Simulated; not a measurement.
**Geometry relaxation, with input and output: MoSi$_{2}$**

The run: geometry relaxation of MoSi$_{2}$ (I4/mmm, 3 atoms in the cell). Method and program: DFT r2SCAN, scalar-relativistic, plane waves, PAW, no spin polarisation.

The structure derives from an entry of the Crystallography Open Database. It belongs to a series of runs on one base structure; here: volume 13.266 Å³/atom. Figures and captions count atoms from 1; the log counts them from 0 in places.

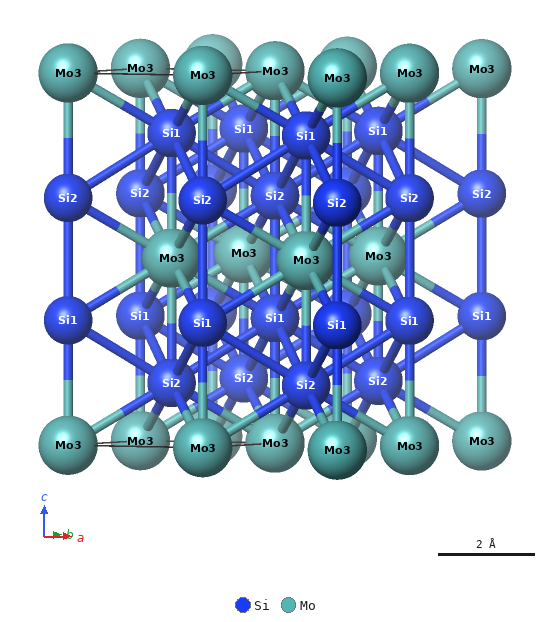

Figure 1. The input geometry (ball-and-stick view of the cell 2 times as large as that of the calculation, set on its symmetry axes, repeated 2 × 2 × 1, seen at an oblique angle; atoms are numbered from 1 in the order of the input). An atom can appear more than once, as a periodic image. Near neighbours in the periodic cell (some may lie outside the picture): Si has 5 Mo at 2.60 to 2.61 Å and 5 Si at 2.56 to 2.62 Å; Mo has 10 Si at 2.60 to 2.61 Å.

Input file:
```yaml
crystal:
  lattice:
    - [-1.5979800962, 1.5979800962, 3.8964109315]
    - [1.5979800962, -1.5979800962, 3.8964109315]
    - [1.5979800962, 1.5979800962, -3.8964109315]
  atoms:
    - { symbol: Si, position: [0.3355034814, 0.3355034814, 0.0] }
    - { symbol: Si, position: [0.6644965186, 0.6644965186, 0.0] }
    - { symbol: Mo, position: [0.0, 0.0, 0.0] }
basis:
  ecutwfc: 500
  ecutrho_ratio: 4
kpoints:
  mp_grid: { grid: [14, 14, 14] }
hamiltonian:
  xc: r2scan
scf:
  occupations: { method: gaussian, width: 0.05 }
output:
  forces: true
  stress: true
  eigenvalues: true
relax:
  f_tol: 0.01
  max_steps: 40
  cell: { stress_tol: 0.1, fix: [volume] }
```

Run as:
```bash
dft run input.yaml --threads 4 --pin off --max-ram 7168MiB --backend cpu --events-out ev --progress --plain --runs-dir out
```

What the program printed:
```
Engine: dft, aarch64-unknown-linux-gnu
Pseudopotentials: kind: paw
Pseudopotential: Si, paw, valence charge 4, recommended cutoff 500 eV (meta_gga), Si.paw
Pseudopotential: Mo, paw, valence charge 14, recommended cutoff 500 eV (meta_gga), Mo.paw
Functional definition: r2SCAN
  parameter k0 = 0.174
  parameter k1 = 0.065
  parameter a1 = 4.9479
  exchange = r2scan_x(k0 = k0, k1 = k1, a1 = a1)
  correlation = r2scan_c
Crystal: 3 atoms, lattice volume = 39.799 Å³
Basis set: ecut = 500 eV, 1015 PW (Γ), exchange–correlation on 144×144×144 points (64 copies of the dense FFT grid, shifted against one another)
Bands: 15, of which v1, the nominal top of the filled ones, is band 11 counted from 1 (10 counted from 0)
Symmetry: 16 space group operations
Space group: I4/mmm (ITA 139), of the structure as read, at distance tolerance 3.4e-5 Å
k-points: 244 of 2744
Non-local potential: Si, projectors of the file, l = 0: 2, l = 1: 2, l = 2: 2
Non-local potential: Mo, projectors of the file, l = 0: 3, l = 1: 2, l = 2: 2, l = 3: 1
PAW form: soft (Blöchl's): semilocal exchange-correlation on the pseudo side does not see the compensation charge
PAW frozen core: Si, regenerated for the run's functional (the file was generated under x = pbe(κ = 0.804, μ = 0.2195149727645171), c = pbe(β = 0.06672455060314922))
PAW frozen core: Mo, regenerated for the run's functional (the file was generated under x = pbe(κ = 0.804, μ = 0.2195149727645171), c = pbe(β = 0.06672455060314922))
PAW one-centre angular grid: Si, 302 points (default); XC on 160 Gauss nodes
PAW one-centre angular grid: Mo, 590 points (default); XC on 160 Gauss nodes
Initial density: superposition of atomic densities (neutral atoms: chi_scale 0, normalization atom), corrected by the library's trained network
Initial wavefunctions: pseudopotential atomic-orbital guess
Functional: x = r2scan, c = r2scan; τ floored in thin density (d = 2e-4 eV/Å³)
SCF iter   1: F=—  HF=-6247.105665 eV  |F-HF|=—  |Δ(HF+E_count)|=         —  Δρ=7.88e-3  dr2=1.81e-2  dr2_τ=3.64e-2  ethr=1.77e-3  ⟨swp⟩=5.8  Hψ=20827  notcnv=0
preconditioner: auto → Kerker (q_TF=auto, 2.472 Å⁻¹)  [metal: Δε(μ)=0.013 eV  Ē_g=8.316 eV  σ=0.050 eV  W_gap=0.14  n_scr=10 (ndim 8)  ℏωp=22.0 eV  f_vac=0.000  D(μ)=0.35/eV (n_scr^D=0)]
SCF iter   2: F=—  HF=-6247.143029 eV  |F-HF|=—  |Δ(HF+E_count)|=   3.74e-2  Δρ=4.97e-3  dr2=7.39e-3  dr2_τ=1.35e-4  ethr=8.21e-5  ⟨swp⟩=2.0  Hψ=8290  notcnv=0  defer=6
preconditioner: auto → none  [insulator: Δε(μ)=0.145 eV  Ē_g=8.309 eV  σ=0.050 eV  W_gap=0.55  n_scr=10 (ndim 8)  ℏωp=22.0 eV  f_vac=0.000  D(μ)=0.35/eV (n_scr^D=0)  ε∞_Penn≈8.0]
SCF iter   3: F=—  HF=-6247.143642 eV  |F-HF|=—  |Δ(HF+E_count)|=   6.13e-4  Δρ=2.76e-3  dr2=6.29e-3  dr2_τ=4.70e-4  ethr=3.36e-5  ⟨swp⟩=2.0  Hψ=6356  notcnv=0  defer=6
SCF iter   4: F=—  HF=-6247.142485 eV  |F-HF|=—  |Δ(HF+E_count)|=   1.16e-3  Δρ=9.35e-4  dr2=5.46e-4  dr2_τ=6.17e-5  ethr=2.86e-5  ⟨swp⟩=2.4  Hψ=5689  notcnv=0  defer=6
SCF iter   5: F=—  HF=-6247.142443 eV  |F-HF|=—  |Δ(HF+E_count)|=   4.19e-5  Δρ=2.02e-4  dr2=1.67e-5  dr2_τ=4.15e-7  ethr=2.48e-6  ⟨swp⟩=2.4  Hψ=5506  notcnv=0  defer=6
SCF iter   6: F=—  HF=-6247.142449 eV  |F-HF|=—  |Δ(HF+E_count)|=   5.81e-6  Δρ=1.88e-5  dr2=9.28e-8  dr2_τ=7.16e-8  ethr=4.55e-10  ⟨swp⟩=4.7  Hψ=19272  notcnv=0
SCF iter   7: F=-6247.142449 eV  HF=-6247.142449 eV  |F-HF|=4.82e-9  |Δ(HF+E_count)|=   1.05e-7  Δρ=6.70e-6  dr2=1.72e-8  dr2_τ=1.07e-9  ethr=4.22e-10  ⟨swp⟩=2.5  Hψ=13042  notcnv=0
SCF 1 converged in 7 iterations: F = -6247.142449 eV  dr2 = 1.72e-8
  greatest PAW one-centre occupation: 0.997 electrons in one spin orbital (limit 2), on the Mo atom at site 2 (counted from 0), in its partial waves of l = 0
relax step   1: F+E_penalty+E_count = -6247.14244861 eV  Δ(F+E_penalty+E_count) = +0.000e0 eV  max|allowed force component| = 5.373e-2 eV/Å  Δτ_max = 0.0000 Å  P = +1.627 GPa  Ω = 39.799 Å³  fix = [volume]  reactions: volume +1.627 GPa  (7 SCF iters, dr2 threshold 1.00e-7 eV, accepted)
Initial density: handed on by an earlier stage of this run
Initial wavefunctions: those handed on with the density
iter 1 solved again at ethr=1.16e-7 eV; its pass at ethr=3.10e-3 eV (dr2=2.55e-5 eV) is discarded
SCF iter   1: F=—  HF=-6247.142629 eV  |F-HF|=—  |Δ(HF+E_count)|=         —  Δρ=3.35e-4  dr2=3.62e-5  dr2_τ=1.12e-4  ethr=1.16e-7  ⟨swp⟩=3.3  Hψ=23446  notcnv=0
preconditioner: auto → none  [insulator: Δε(μ)=0.148 eV  Ē_g=8.302 eV  σ=0.050 eV  W_gap=0.58  n_scr=10 (ndim 8)  ℏωp=22.0 eV  f_vac=0.000  D(μ)=0.36/eV (n_scr^D=0)  ε∞_Penn≈8.0]
SCF iter   2: F=—  HF=-6247.142700 eV  |F-HF|=—  |Δ(HF+E_count)|=   7.18e-5  Δρ=1.18e-4  dr2=4.58e-6  dr2_τ=4.35e-7  ethr=1.16e-7  ⟨swp⟩=2.0  Hψ=6180  notcnv=0
SCF iter   3: F=—  HF=-6247.142701 eV  |F-HF|=—  |Δ(HF+E_count)|=   3.95e-7  Δρ=7.93e-5  dr2=4.38e-6  dr2_τ=4.07e-7  ethr=2.08e-8  ⟨swp⟩=2.0  Hψ=5292  notcnv=0
SCF iter   4: F=—  HF=-6247.142700 eV  |F-HF|=—  |Δ(HF+E_count)|=   7.44e-7  Δρ=2.98e-5  dr2=3.80e-7  dr2_τ=5.48e-8  ethr=1.99e-8  ⟨swp⟩=2.3  Hψ=5085  notcnv=0
SCF iter   5: F=-6247.142700 eV  HF=-6247.142700 eV  |F-HF|=3.39e-9  |Δ(HF+E_count)|=   1.37e-8  Δρ=7.72e-6  dr2=1.34e-8  dr2_τ=5.48e-10  ethr=1.36e-9  ⟨swp⟩=4.0  Hψ=11730  notcnv=0
SCF 2 converged in 5 iterations: F = -6247.142700 eV  dr2 = 1.34e-8
relax step   2: F+E_penalty+E_count = -6247.14269996 eV  Δ(F+E_penalty+E_count) = -2.513e-4 eV  max|allowed force component| = 9.999e-3 eV/Å  Δτ_max = 0.0020 Å  P = +1.517 GPa  Ω = 39.799 Å³  energy of the carried Pulay correction = -1.389e-18 eV  fix = [volume]  reactions: volume +1.517 GPa  (5 SCF iters, dr2 threshold 3.00e-7 eV, accepted)
iter 1 solved again at ethr=2.14e-8 eV; its pass at ethr=3.10e-3 eV (dr2=4.70e-6 eV) is discarded
SCF iter   1: F=—  HF=-6247.142724 eV  |F-HF|=—  |Δ(HF+E_count)|=         —  Δρ=9.45e-5  dr2=5.76e-6  dr2_τ=7.45e-6  ethr=2.14e-8  ⟨swp⟩=2.1  Hψ=21974  notcnv=0
preconditioner: auto → none  [insulator: Δε(μ)=0.145 eV  Ē_g=8.303 eV  σ=0.050 eV  W_gap=0.54  n_scr=10 (ndim 8)  ℏωp=22.0 eV  f_vac=0.000  D(μ)=0.35/eV (n_scr^D=0)  ε∞_Penn≈8.0]
SCF iter   2: F=—  HF=-6247.142728 eV  |F-HF|=—  |Δ(HF+E_count)|=   4.31e-6  Δρ=6.03e-5  dr2=2.99e-6  dr2_τ=2.93e-7  ethr=2.14e-8  ⟨swp⟩=2.0  Hψ=5834  notcnv=0
SCF iter   3: F=—  HF=-6247.142728 eV  |F-HF|=—  |Δ(HF+E_count)|=   5.09e-7  Δρ=2.57e-5  dr2=4.24e-7  dr2_τ=6.92e-8  ethr=1.36e-8  ⟨swp⟩=2.3  Hψ=5267  notcnv=0
SCF iter   4: F=-6247.142728 eV  HF=-6247.142728 eV  |F-HF|=1.28e-8  |Δ(HF+E_count)|=   6.94e-8  Δρ=9.20e-6  dr2=3.18e-8  dr2_τ=8.97e-10  ethr=6.57e-10  ⟨swp⟩=4.1  Hψ=11722  notcnv=0
SCF 3 converged in 4 iterations: F = -6247.142728 eV  dr2 = 3.18e-8
relax step   3: F+E_penalty+E_count = -6247.14272784 eV  Δ(F+E_penalty+E_count) = -2.788e-5 eV  max|allowed force component| = 7.426e-3 eV/Å  Δτ_max = 0.0002 Å  P = +1.530 GPa  Ω = 39.799 Å³  energy of the carried Pulay correction = +2.778e-18 eV  fix = [volume]  reactions: volume +1.530 GPa  (4 SCF iters, dr2 threshold 1.45e-7 eV, accepted)
Initial wavefunctions: pseudopotential atomic-orbital guess (no wavefunctions were taken with the density)
iter 1 solved again at ethr=2.35e-8 eV; its pass at ethr=3.10e-3 eV (dr2=5.16e-6 eV) is discarded
SCF iter   1: F=—  HF=-6247.142727 eV  |F-HF|=—  |Δ(HF+E_count)|=         —  Δρ=2.25e-5  dr2=3.21e-8  dr2_τ=5.05e-9  ethr=2.35e-8  ⟨swp⟩=3.7  Hψ=32275  notcnv=0
preconditioner: auto → none  [insulator: Δε(μ)=0.146 eV  Ē_g=8.303 eV  σ=0.050 eV  W_gap=0.55  n_scr=10 (ndim 8)  ℏωp=22.0 eV  f_vac=0.000  D(μ)=0.35/eV (n_scr^D=0)  ε∞_Penn≈8.0]
SCF iter   2: F=—  HF=-6247.142727 eV  |F-HF|=—  |Δ(HF+E_count)|=   3.22e-7  Δρ=1.18e-5  dr2=2.23e-8  dr2_τ=6.75e-9  ethr=1.46e-10  ⟨swp⟩=2.1  Hψ=5544  notcnv=0
SCF iter   3: F=—  HF=-6247.142727 eV  |F-HF|=—  |Δ(HF+E_count)|=   7.24e-8  Δρ=8.04e-6  dr2=6.13e-9  dr2_τ=2.80e-9  ethr=1.01e-10  ⟨swp⟩=2.4  Hψ=5372  notcnv=0
SCF iter   4: F=—  HF=-6247.142728 eV  |F-HF|=—  |Δ(HF+E_count)|=   5.87e-8  Δρ=3.57e-6  dr2=1.15e-9  dr2_τ=4.54e-10  ethr=2.79e-11  ⟨swp⟩=1.8  Hψ=4997  notcnv=0
SCF iter   5: F=-6247.142728 eV  HF=-6247.142728 eV  |F-HF|=6.06e-10  |Δ(HF+E_count)|=   1.37e-8  Δρ=7.67e-7  dr2=5.33e-11  dr2_τ=2.01e-11  ethr=1.00e-12  ⟨swp⟩=3.0  Hψ=15298  notcnv=0
SCF 4 converged in 5 iterations: F = -6247.142728 eV  dr2 = 5.33e-11
relax step   4: F+E_penalty+E_count = -6247.14272753 eV  Δ(F+E_penalty+E_count) = +3.066e-7 eV  max|allowed force component| = 7.409e-3 eV/Å  Δτ_max = 0.0000 Å  P = +1.530 GPa  Ω = 39.799 Å³  fix = [volume]  reactions: volume +1.530 GPa  stress off target by 4.30e-2 GPa on what of the cell is left free  SCF on the basis re-selected at this cell (its energy is not comparable with the rows above)  (5 SCF iters)
```

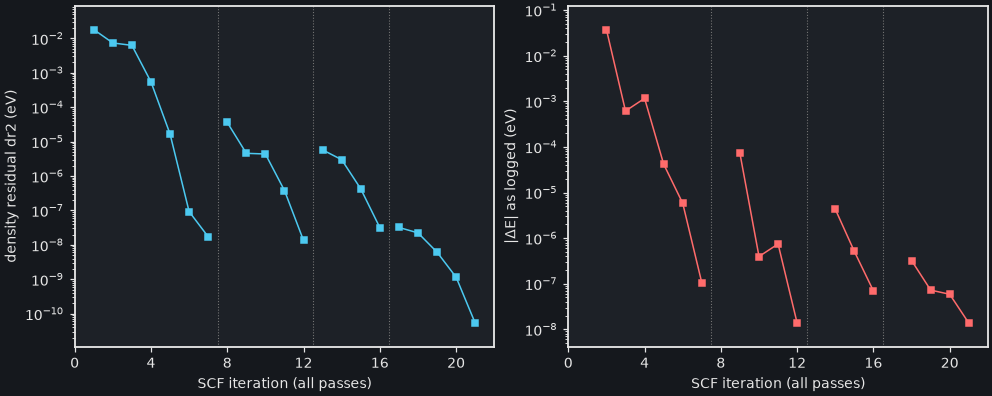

Figure 2. Convergence of the self-consistent field: density residual dr2 and size of the energy change against the SCF iteration. The dotted lines part the SCF passes of the relaxation: geometry steps, rejected trials and re-solves on a re-selected basis. The passes take 7, 5, 4 and 5 iterations.

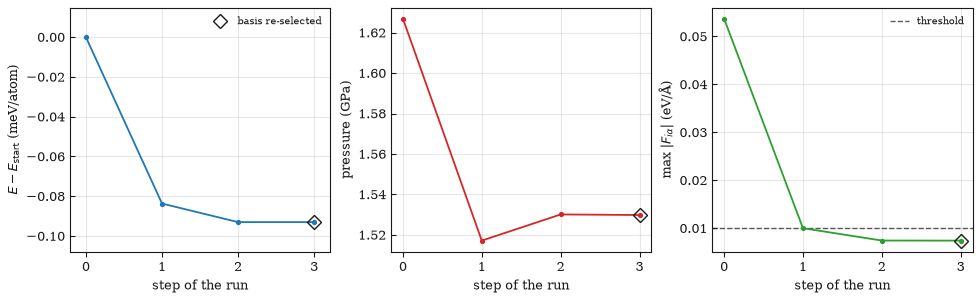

Figure 3. Progress of the relaxation, step by step (the first geometry is step 0 here and step 1 in the log). Over 2 geometry steps the energy falls by 0.1 meV per atom. Largest force component: 0.054 eV/Å at the start, 0.0074 eV/Å at the end. Pressure: 1.63 GPa at the start and 1.53 GPa at the end. The atoms keep their places relative to the cell (all moves are under 0.005 Å). Among the contacts that change: Si1–Si2 2.564 → 2.572 Å. The space group stays I4/mmm (No. 139). A last SCF at the same geometry on a re-selected plane-wave basis shifts the energy by next to nothing (0.0 meV per atom). (Atoms are counted from 1 in the order of the input.)

```
basis re-selected at this cell: Δ(F+E_penalty+E_count) = +3.066e-7 eV, ΔP = -0.000 GPa vs the last step (what re-selecting the basis moved, of the pressure what is left beyond the Pulay correction that the steps carried, after the strain that the cell walked since its last selection, with what the two solves' SCF thresholds leave and, on support functions, any second-order correction that the steps lacked; it is no measure of the basis error at this ecutwfc). This SCF's stress stands 4.30e-2 GPa from its target on what of the cell is left free (relax.cell.stress_tol is 1.00e-1 GPa) and its largest allowed force component is 7.41e-3 eV/Å (relax.f_tol is 1.00e-2 eV/Å): within both
SCF converged after 5 iterations
Free energy (F): -6247.142728 eV
Harris-Foulkes:  -6247.142728 eV  (|F-HF|=6.06e-10)
Internal energy: -6247.142286 eV  (E = F + TS)
E sigma→0 (E₀):  -6247.142507 eV
Entropy (-TS):   -0.000441 eV (-0.147 meV/atom)
Fermi energy:    16.202932 eV
--- Per-component energies (eV) ---
  E_band       = -57.593769
  E_kinetic    = 531.407609
  E_local      = -1138.176815  (includes V_loc(G=0)·N_el)
  E_nonlocal   = 190.242246
  E_hartree    = 425.386194
  E_xc         = -286.333330
  E_vxc        = -363.648176  (∫ρ·V_xc dr)
  E_paw        = -4256.320744  (= ΣΔE_a)
  E_vpaw       = -149.790191  (= ΣTr[D̂ρ^β])
  E_aug_tail   = 0.000007  (compensation charges beyond the density's cutoff)
  E_vtau       = 21.598944  (kinetic-family band-sum trace: ∫τ·v_τ [+ j·A + Jᵃ·Aᵃ] dr)
  E_ewald      = -1712.973384
  E_core_change = -0.374070  (= ΣΔE_core)
  E_smearing   = -0.000441  (= −TS)
  E_closure    = 0.000000  (closes the sum)
  Σ components = -6247.142728   (vs F -6247.142728, Δ=0.00e0)
--- Forces (eV/Å), atoms counted from 1 ---
  atom   1  Si     0.00000000    -0.00000000    -0.00740948
  atom   2  Si    -0.00000000     0.00000000     0.00740948
  atom   3  Mo     0.00000000    -0.00000000     0.00000000
  max |Σ_I F_I| component: 2.78e-17 eV/Å
--- Stress (GPa, compression-positive) ---
        1.551340       0.000000       0.000000
        0.000000       1.551340       0.000000
        0.000000       0.000000       1.486781
  P = ⅓ Tr σ = 1.5298 GPa (15.298 kbar)
--- Band table (eV; the first three rows and the last of 244) ---
  k-point 0: bands = ["-46.4633", "-19.8955", "-19.8013", "-19.8013", "1.9154", "9.3467", "12.7057", "13.0140", "13.3412", "13.3412", "16.5176", "19.5312", "19.6939", "19.8656", "19.8656"]
  k-point 1: bands = ["-46.4612", "-19.8926", "-19.8155", "-19.8132", "2.0845", "9.4950", "12.0854", "12.9187", "13.0533", "14.0048", "15.8889", "19.1812", "19.7396", "19.8510", "19.9567"]
  k-point 2: bands = ["-46.4553", "-19.8845", "-19.8540", "-19.8466", "2.5789", "9.8821", "11.4013", "11.9975", "13.1818", "14.5769", "14.6352", "18.7247", "19.7516", "20.1420", "20.1691"]
  k-point 243: bands = ["-46.4625", "-19.9258", "-19.8034", "-19.8034", "3.9755", "5.4224", "12.4828", "13.8808", "15.5470", "15.5470", "15.6117", "15.6117", "16.6645", "21.3487", "22.0661"]
--- Relaxed structure (3 steps of the walk, 3 accepted, 1 SCFs on fresh bases) ---
  F+E_penalty+E_count = -6247.14272753 eV   max|allowed force component| = 7.409e-3 eV/Å   (the final SCF, on the basis selected at the relaxed cell)
  cell:  # Å, volume = 39.7986 Å³
    - [-1.5968211557997325, 1.5968211557997325, 3.9020688559742545]
    - [1.5968211557997325, -1.5968211557997325, 3.9020688559742545]
    - [1.5968211557997325, 1.5968211557997325, -3.9020688559742545]
  atoms:
    - { symbol: Si, position: [0.3352303460658433, 0.3352303460658433, 6.949071465797353e-35] }
    - { symbol: Si, position: [0.6647696539341571, 0.6647696539341571, 6.336531343072891e-35] }
    - { symbol: Mo, position: [-1.1594026224240936e-21, -1.1594026224241893e-21, -1.371574280221115e-34] }
```

Trajectory as extended XYZ (Å, eV, eV/Å), 4 frames, from step=1 to step=4:
```
3
Lattice="-1.5980 1.5980 3.8964 1.5980 -1.5980 3.8964 1.5980 1.5980 -3.8964" Properties=species:S:1:pos:R:3:forces:R:3 step=1 energy=-6247.14245 pressure_GPa=1.63
Si    0.0000    0.0000    2.6145    0.0000   0.0000  -0.0537
Si    0.0000    0.0000    5.1783    0.0000   0.0000   0.0537
Mo    0.0000    0.0000    0.0000    0.0000   0.0000   0.0000
3
Lattice="-1.5964 1.5964 3.9039 1.5964 -1.5964 3.9039 1.5964 1.5964 -3.9039" Properties=species:S:1:pos:R:3:forces:R:3 step=2 energy=-6247.14270 pressure_GPa=1.52
Si    0.0000    0.0000    2.6176    0.0000   0.0000  -0.0100
Si    0.0000    0.0000    5.1903    0.0000   0.0000   0.0100
Mo    0.0000    0.0000    0.0000    0.0000   0.0000   0.0000
3
Lattice="-1.5968 1.5968 3.9021 1.5968 -1.5968 3.9021 1.5968 1.5968 -3.9021" Properties=species:S:1:pos:R:3:forces:R:3 step=3 energy=-6247.14273 pressure_GPa=1.53
Si    0.0000    0.0000    2.6162    0.0000   0.0000  -0.0074
Si    0.0000    0.0000    5.1880    0.0000   0.0000   0.0074
Mo    0.0000    0.0000    0.0000    0.0000   0.0000   0.0000
3
Lattice="-1.5968 1.5968 3.9021 1.5968 -1.5968 3.9021 1.5968 1.5968 -3.9021" Properties=species:S:1:pos:R:3:forces:R:3 step=4 energy=-6247.14273 pressure_GPa=1.53
Si    0.0000    0.0000    2.6162    0.0000   0.0000  -0.0074
Si    0.0000    0.0000    5.1880    0.0000   0.0000   0.0074
Mo    0.0000    0.0000    0.0000    0.0000   0.0000   0.0000
```

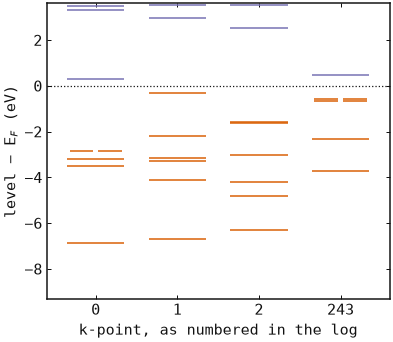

Figure 4. Kohn–Sham levels near the Fermi level (dotted) at the few k-points that the log prints; levels within 0.02 eV of each other stand side by side. The system is metallic on the full mesh.

Summary:

```tsv
quantity	value
outcome	converged
space group (tolerance 0.01 Å)	I4/mmm (139)
electrons treated	22
free energy	−6247.1427 eV
Fermi energy	16.203 eV
gap on the k-point mesh	none (metallic)
pressure	1.53 GPa
final volume	39.80 Å³
largest force (length of the vector) at the end	0.007 eV/Å
final cell	a = 4.508 Å, b = 4.508 Å, c = 4.508 Å, α = 138.51°, β = 138.51°, γ = 60.12°
hardware	4 threads of Arm Neoverse V2, 24 GiB of memory available, shared host
wall time	20 s (CPU time 77 s)
peak memory	0.7 GiB
```
